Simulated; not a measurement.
**Run report: B$_{2}$Sb (charge +1), single-point calculation**

System: B$_{2}$Sb, charge +1.
Method: UKS PBE-D4/def2-TZVP.

The geometry comes from this level: PBE-D4/def2-TZVP.

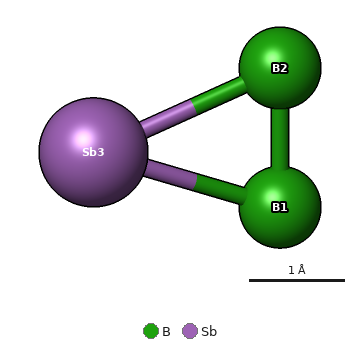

The input geometry (ball-and-stick view, seen at a tilt; atoms are numbered from 1 in the order of the input). Sticks mark near contacts.

### Input
```yaml
crystal:
  periodic: [false, false, false]
  atoms:
    - {symbol: B, position_ang: [-0.269815, -0.985481, -0.012503]}
    - {symbol: B, position_ang: [1.008856, -0.158522, -0.035031]}
    - {symbol: Sb, position_ang: [-0.739041, 1.144002, 0.047545]}
basis:
  gaussian: {orbitals: def2-TZVP, initial_orbitals: start.molden}
total_charge: 1
magnetization: {spin_polarized: true, initial_magnetization: 0}
hamiltonian: {xc: pbe, dispersion: d4}
scf: {omitted_lower_state_checks: [starts]}
output: {orbitals: {seedname: orbitals}}
```

Launched with:
```bash
dft run in.yaml --threads 4 --pin off --events-out ev --progress --plain --max-ram 3916MiB
```

### What the program printed
```
Functional definition: PBE
  name "PBE"
  cite "Perdew, Burke & Ernzerhof, Phys. Rev. Lett. 77, 3865 (1996) doi:10.1103/PhysRevLett.77.3865"
  parent pbe
  parameter kappa = 0.804
  parameter beta = 0.06672455060314922
  exchange = pbe_x(kappa = kappa, mu = beta*pi^2/3)
  correlation = pbe_c(beta = beta)
these checks for a lower state are left out or cut short: starts
721 factors; their error is unknown
mean field evaluation 1: about -7875.3152 eV, gradient 4.0e0 eV
mean field evaluation 2: about -7875.3799 eV, gradient 8.3e-2 eV
mean field evaluation 4: about -7875.3717 eV, gradient 2.2e-3 eV
mean field evaluation 8: about -7875.3717 eV, gradient 2.2e-5 eV
mean field -7875.37169687 eV, -289.4145717412 hartree, gradient 2.4e-6 eV, S^2 0.000000; 0 other end points of the search recorded, 0 dependent functions left out
reference -7875.37173396 eV, -289.4145731042 hartree; 16, 16 occupied and 96, 96 virtual orbitals, 721 factors
Total energy: -7875.44819100 eV, -289.4173828488 hartree
Checks for a lower state left out: starts
```

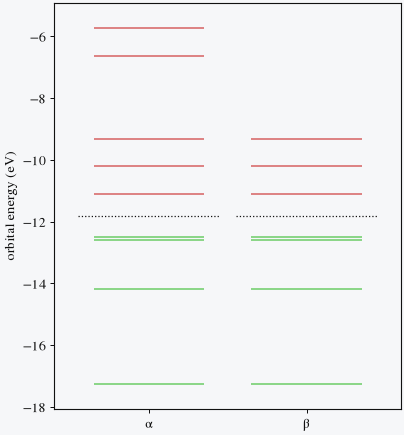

Orbital energies near the frontier for α and β spins; the dotted line parts filled from empty levels, and levels within 0.02 eV of each other stand side by side. α: highest filled −12.51 eV, lowest empty −11.10 eV, 1.41 eV apart; β: highest filled −12.51 eV, lowest empty −11.10 eV, 1.41 eV apart.

### Results in brief

- outcome: converged
- total energy: −7875.4482 eV
- mean-field energy: −7875.3717 eV
- dispersion energy: −0.0765 eV
- SCF solution under orbital rotations: stable
- HOMO: −12.51 eV
- LUMO: −11.10 eV
- hardware: 4 threads of Arm Neoverse V2, 23 GiB of memory available, shared host
- wall time: 1.1 s (CPU time 4 s)
- peak memory: 0.23 GiB
